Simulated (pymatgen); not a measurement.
# CaTi₂O₅ seen with X-rays and with neutrons

CaTi₂O₅ in the orthorhombic space group Cmcm, with a = 3.815 Å, b = 11.100 Å and c = 11.506 Å (computed by DFT). Both patterns were computed from this one structure by kinematic theory, for Co Kα₁ radiation (1.7890 Å) and neutrons of 2.52 Å (nuclear scattering alone). The axis Q = 4π sin θ/λ doesn’t depend on the wavelength, so lines of the same planes stand at the same place.

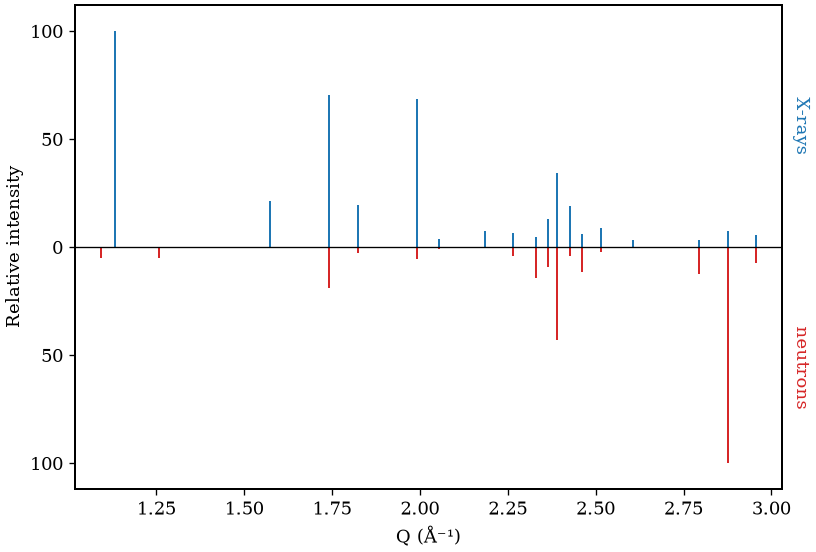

In the range that both cover, (020) (d = 5.550 Å) is the strongest line with X-rays and (133) (d = 2.184 Å) with neutrons. (133) goes from 7 % with X-rays to 100 % with neutrons. (023) goes from 68 % with X-rays to 6 % with neutrons. X-rays scatter from electrons, so Ti with 22 of them outweighs O with 8, and the atoms' scattering falls off towards high Q. Neutrons scatter from nuclei, without such a fall-off, and with scattering lengths that have nothing to do with the number of electrons: −3.4 fm for Ti, 4.7 fm for Ca and 5.8 fm for O. The negative sign of Ti means a phase opposite to that of the other nuclei. The X-ray pattern was computed with the atoms at rest, the neutron pattern with B factors of 1.3 to 2.0 Å². Both patterns are scaled to their strongest line in the range shown; lines under about 0.5 % are missing. The run says nothing on whether this crystal structure is the stable one.

What the underlying runs cost (pymatgen, CaTi2O5), all on 1 thread of Intel Xeon 6975P-C (Granite Rapids), shared host:

| run | wall time |
| --- | --- |
| X-ray powder pattern | 1.3 s |
| neutron powder pattern | 1.4 s |
